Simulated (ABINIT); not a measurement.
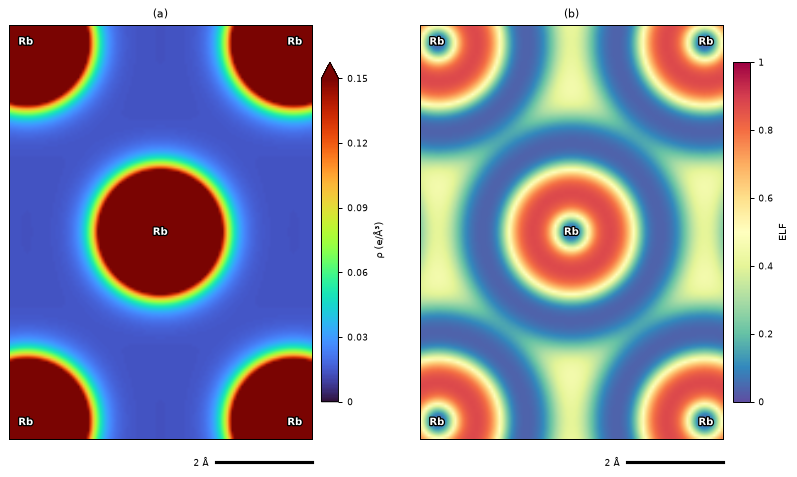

Rb. (a) valence pseudo-density; (b) ELF on the (101̄) plane of the conventional cell.

Space group Im-3m.

Level of theory: ABINIT Kohn-Sham DFT of a periodic cell, HSE06, SPMS NC PBE v1.0 (ABINIT 10.8.3).

The calculation's input:

```
# Pseudopotentials
pp_dirpath "./"
pseudos "37_Rb_9_2.8_3.3_pbe_n_v1.0.psp8"

# Structure
acell 3*1.0
rprim
    -5.2959574643     5.2959574643     5.2959574643
     5.2959574643    -5.2959574643     5.2959574643
     5.2959574643     5.2959574643    -5.2959574643
ntypat 1
znucl 37
natom 1
typat 1
xred
     0.0000000000     0.0000000000     0.0000000000

# Plane-wave basis
ecut 15.0

# k points
kptopt 1
ngkpt 6 6 6
nshiftk 1
shiftk 0.0 0.0 0.0

# Exchange and correlation
ixc -428

# Bands and occupations
nband 9
occopt 3
tsmear 0.05 eV

# SCF cycle
nstep 60
toldfe 1.0e-7

# Output
iomode 3
prtwf 0
prteig 0
prtebands 0
enunit 1
prtden 1
prtvha 1
prtvclmb 1
prtpot 1
prtelf 1
```

Run with:

```sh
mpirun --bind-to none -np 4 abinit run.abi > log 2>&1
```

Below, planes, directions and counts refer to the conventional cell (a = 5.61 Å, b = 5.61 Å, c = 5.61 Å, α = 90.00°, β = 90.00°, γ = 90.00°).

Q: What does the map show?

A: Atoms in the plane: Rb.
Rb–Rb (4.85 Å): the density is about 0.01 e/Å³ at the midpoint; the ELF is about 0.15 at the midpoint: no shared electron pair shows on this line.
Between the atoms the lowest density in this plane is 0.01 e/Å³.
The features right at Rb lie inside the core regions, where the map follows smoothed inner orbitals and isn't to be read closely.

Cost: the HSE06 single point behind this took 13 min (wall time) on 4 MPI ranks of Arm Neoverse V2. The host was shared, so the time is rough.
